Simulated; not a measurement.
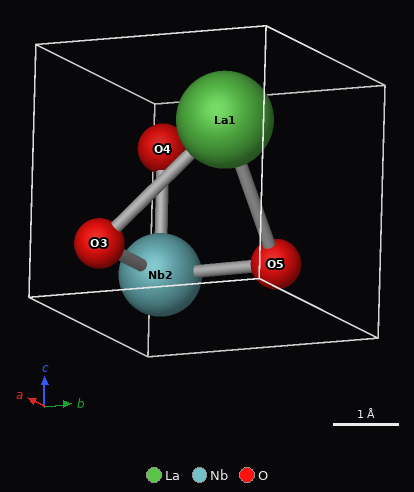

Figure 1. The structure as given in the input (ball-and-stick view of the cell of the calculation, seen at an oblique angle; atoms are numbered from 1 in the order of the input). An atom can appear more than once, as a periodic image.

LaNbO₃: single-point calculation

The run: single-point calculation of LaNbO₃ (5 atoms in the cell). Method and program: DFT, revPBE, plane waves, PAW, no spin polarisation.

The structure was made by a generator, so it may or may not be a known phase. Figures and captions count atoms from 1; the log counts them from 0 in places.

Input file
```yaml
crystal:
  lattice:
    - [2.9746487851, -2.8249897186, 0.0391313446]
    - [2.9746487851, 2.8249897186, 0.0391313446]
    - [-0.3821792631, 0.0, 4.0846343094]
  atoms:
    - { symbol: La, position: [0.6467540291, 0.6467540291, 0.7377514126] }
    - { symbol: Nb, position: [0.0927856995, 0.0927856995, 0.2956308549] }
    - { symbol: O, position: [0.5917329261, 0.0858617306, 0.3028292949] }
    - { symbol: O, position: [0.0859276247, 0.0859276247, 0.7968160926] }
    - { symbol: O, position: [0.0858617306, 0.5917329261, 0.3028292949] }
kpoints:
  mp_grid: { grid: [10, 10, 10] }
hamiltonian:
  xc: revpbe
scf:
  occupations: { method: gaussian, width: 0.1 }
  mixing: { preconditioner: kerker }
output:
  forces: true
  eigenvalues: true
  stress: true
accuracy: medium
```

Run on 1 thread of Arm Neoverse V1, 24 GiB of memory available, shared host.

Launched with:
```bash
dft run input.yaml --threads 1 --pin off --max-ram 2560MiB --backend cpu --events-out ev --progress --plain --runs-dir out
```

What the program printed
```
Engine: dft, aarch64-unknown-linux-gnu
Pseudopotentials: kind: paw
Pseudopotential: La, paw, valence charge 11, recommended cutoff 420 eV (normal), La.paw
Pseudopotential: Nb, paw, valence charge 13, recommended cutoff 420 eV (normal), Nb.paw
Pseudopotential: O, paw, valence charge 6, recommended cutoff 420 eV (normal), O.paw
Functional definition: revPBE
  parameter kappa = 1.245
  parameter beta = 0.06672455060314922
  exchange = pbe_x(kappa = kappa, mu = beta*pi^2/3)
  correlation = pbe_c(beta = beta)
Crystal: 5 atoms, lattice volume = 68.734 Å³
Basis set: ecut = 420 eV, 1327 PW (Γ), exchange–correlation on 60×60×60 points (8 copies of the dense FFT grid, shifted against one another)
Bands: 26, of which v1, the nominal top of the filled ones, is band 21 counted from 1 (20 counted from 0)
Symmetry: 2 space group operations
Space group: Cm (ITA 8), of the structure as read, at distance tolerance 4.1e-5 Å
k-points: 282 of 1000 (time reversal used)
Non-local potential: La, projectors of the file, l = 0: 3, l = 1: 2, l = 2: 2, l = 3: 3
Non-local potential: Nb, projectors of the file, l = 0: 3, l = 1: 2, l = 2: 2, l = 3: 1
Non-local potential: O, projectors of the file, l = 0: 2, l = 1: 2, l = 2: 1
PAW form: soft (Blöchl's): semilocal exchange-correlation on the pseudo side does not see the compensation charge
PAW frozen core: La, regenerated for the run's functional, and the local potential with it (the file was generated under x = pbe(κ = 0.804, μ = 0.2195149727645171), c = pbe(β = 0.06672455060314922))
PAW frozen core: Nb, regenerated for the run's functional, and the local potential with it (the file was generated under x = pbe(κ = 0.804, μ = 0.2195149727645171), c = pbe(β = 0.06672455060314922))
PAW frozen core: O, regenerated for the run's functional, and the local potential with it (the file was generated under x = pbe(κ = 0.804, μ = 0.2195149727645171), c = pbe(β = 0.06672455060314922))
PAW one-centre angular grid: La, 590 points (default); XC on 64 Gauss nodes
PAW one-centre angular grid: Nb, 590 points (default); XC on 64 Gauss nodes
PAW one-centre angular grid: O, 110 points (default); XC on 64 Gauss nodes
Initial density: superposition of atomic densities (neutral atoms: chi_scale 0, normalization atom), corrected by the library's trained network
Initial wavefunctions: pseudopotential atomic-orbital guess
Functional: x = revpbe(κ = 1.245, μ = 0.2195149727645171), c = pbe(β = 0.06672455060314922)
SCF iter   1: F=—  HF=-12526.243271 eV  |F-HF|=—  |Δ(HF+E_count)|=         —  Δρ=4.71e-3  dr2=1.03e-2  ethr=1.77e-3  ⟨swp⟩=4.1  Hψ=27673  notcnv=0
SCF iter   2: F=—  HF=-12526.243891 eV  |F-HF|=—  |Δ(HF+E_count)|=   6.20e-4  Δρ=2.46e-3  dr2=2.43e-3  ethr=2.45e-5  ⟨swp⟩=2.0  Hψ=16448  notcnv=0  defer=130
SCF iter   3: F=—  HF=-12526.244571 eV  |F-HF|=—  |Δ(HF+E_count)|=   6.80e-4  Δρ=9.87e-4  dr2=6.61e-4  ethr=5.78e-6  ⟨swp⟩=2.6  Hψ=12959  notcnv=0  defer=130
SCF iter   4: F=—  HF=-12526.244807 eV  |F-HF|=—  |Δ(HF+E_count)|=   2.36e-4  Δρ=2.87e-4  dr2=6.94e-5  ethr=1.57e-6  ⟨swp⟩=2.1  Hψ=10656  notcnv=0  defer=130
SCF iter   5: F=—  HF=-12526.244930 eV  |F-HF|=—  |Δ(HF+E_count)|=   1.23e-4  Δρ=8.96e-5  dr2=8.66e-6  ethr=1.65e-7  ⟨swp⟩=2.0  Hψ=12722  notcnv=0  defer=100
SCF iter   6: F=—  HF=-12526.244933 eV  |F-HF|=—  |Δ(HF+E_count)|=   3.08e-6  Δρ=7.71e-5  dr2=4.24e-6  ethr=2.06e-8  ⟨swp⟩=2.0  Hψ=10952  notcnv=0  defer=82
SCF iter   7: F=—  HF=-12526.244932 eV  |F-HF|=—  |Δ(HF+E_count)|=   4.23e-7  Δρ=1.93e-5  dr2=3.17e-7  ethr=1.01e-8  ⟨swp⟩=2.0  Hψ=10248  notcnv=0  defer=67
SCF iter   8: F=-12526.244932 eV  HF=-12526.244932 eV  |F-HF|=7.28e-10  |Δ(HF+E_count)|=   5.37e-8  Δρ=6.44e-6  dr2=4.13e-8  ethr=2.38e-10  ⟨swp⟩=8.0  Hψ=33740  notcnv=0
SCF 1 converged in 8 iterations: F = -12526.244932 eV  dr2 = 4.13e-8
  greatest PAW one-centre occupation: 0.999 electrons in one spin orbital (limit 2), on the Nb atom at site 1 (counted from 0), in its partial waves of l = 0
```

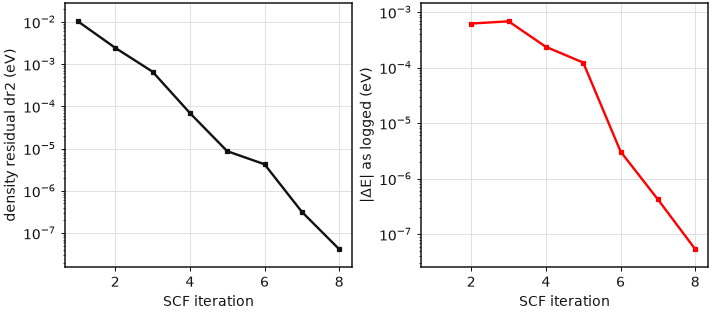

Figure 2. Convergence of the self-consistent field: density residual dr2 and size of the energy change against the SCF iteration. The residual falls at every step.

```
SCF converged after 8 iterations
Free energy (F): -12526.244932 eV
Harris-Foulkes:  -12526.244932 eV  (|F-HF|=7.28e-10)
Internal energy: -12526.230614 eV  (E = F + TS)
E sigma→0 (E₀):  -12526.237773 eV
Entropy (-TS):   -0.014318 eV (-2.864 meV/atom)
Fermi energy:    15.210587 eV
--- Per-component energies (eV) ---
  E_band       = -81.842727
  E_kinetic    = 1114.288186
  E_local      = -2193.091975  (includes V_loc(G=0)·N_el)
  E_nonlocal   = 359.306036
  E_hartree    = 780.249800
  E_xc         = -538.006176
  E_vxc        = -644.375272  (∫ρ·V_xc dr)
  E_paw        = -8980.807816  (= ΣΔE_a)
  E_vpaw       = -278.474347  (= ΣTr[D̂ρ^β])
  E_aug_tail   = 0.007315  (compensation charges beyond the density's cutoff)
  E_ewald      = -3068.027850
  E_core_change = -0.148134  (= ΣΔE_core)
  E_smearing   = -0.014318  (= −TS)
  E_closure    = 0.000000  (closes the sum)
  Σ components = -12526.244932   (vs F -12526.244932, Δ=0.00e0)
--- Forces (eV/Å), atoms counted from 1 ---
  atom   1  La    -0.01932821    -0.00000000     0.01315805
  atom   2  Nb    -0.00877323    -0.00000000     0.00611867
  atom   3  O      0.00436227     0.01609737    -0.01471093
  atom   4  O      0.01944273     0.00000000     0.01011769
  atom   5  O      0.00436227    -0.01609737    -0.01471093
  max |Σ_I F_I| component: 6.58e-5 eV/Å
--- Stress (GPa, compression-positive) ---
        2.708094       0.000000       0.059127
        0.000000       2.770326       0.000000
        0.059127       0.000000       2.752331
  P = ⅓ Tr σ = 2.7436 GPa (27.436 kbar)
--- Band table (eV; the first three rows and the last of 282) ---
  k-point 0: bands = ["-41.2831", "-18.8854", "-17.5304", "-17.4938", "-17.4884", "-5.8452", "-5.3837", "-5.3745", "-2.5082", "-2.5009", "-2.4509", "8.9469", "9.0112", "9.0122", "9.4642", "9.4918", "10.0289", "10.5335", "10.8021", "10.8232", "13.6372", "13.6651", "13.8065", "15.3537", "15.3645", "16.1458"]
  k-point 1: bands = ["-41.2829", "-18.8846", "-17.5357", "-17.4937", "-17.4933", "-5.8555", "-5.3772", "-5.3379", "-2.5124", "-2.4883", "-2.4082", "8.8518", "8.9390", "8.9657", "9.4052", "9.4552", "9.9255", "10.3537", "10.6552", "10.7700", "13.6392", "13.8919", "14.0108", "15.4449", "15.4655", "16.1924"]
  k-point 2: bands = ["-41.2825", "-18.8828", "-17.5551", "-17.5014", "-17.4920", "-5.9249", "-5.3599", "-5.1876", "-2.5238", "-2.4687", "-2.2886", "8.4647", "8.7879", "8.8962", "9.1889", "9.3713", "9.7140", "9.8459", "10.4867", "10.7067", "13.6838", "14.4502", "14.4948", "15.6829", "15.7182", "16.2565"]
  k-point 281: bands = ["-41.2776", "-18.7919", "-17.6857", "-17.6209", "-17.6139", "-5.0100", "-4.6604", "-4.6245", "-2.8156", "-2.7902", "-2.4690", "7.0208", "7.0219", "7.0338", "7.8852", "8.0769", "8.0934", "10.7553", "10.7753", "10.9039", "15.9655", "15.9717", "16.0646", "16.1264", "16.1367", "16.2771"]
```

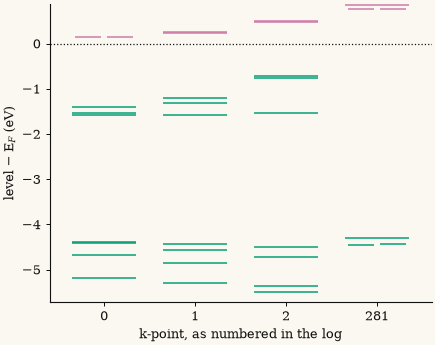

Figure 3. Kohn–Sham levels near the Fermi level (dotted) at the few k-points that the log prints; levels within 0.02 eV of each other stand side by side. The system is metallic on the full mesh.

Key numbers

| quantity | value |
| --- | --- |
| outcome | converged |
| space group (tolerance 0.01 Å) | Cm (8) |
| electrons treated | 42 |
| free energy | −12526.2449 eV |
| Fermi energy | 15.211 eV |
| gap on the k-point mesh | none (metallic) |
| pressure | 2.74 GPa |
| largest force (length of the vector) | 0.023 eV/Å |
| wall time | 59 s |
| peak memory | 0.64 GiB |

Remarks

Settings chosen away from the usual ones: scf.mixing.preconditioner set to kerker; hamiltonian.xc set to revpbe (from pbe); accuracy set to medium; basis.ecutwfc removed.
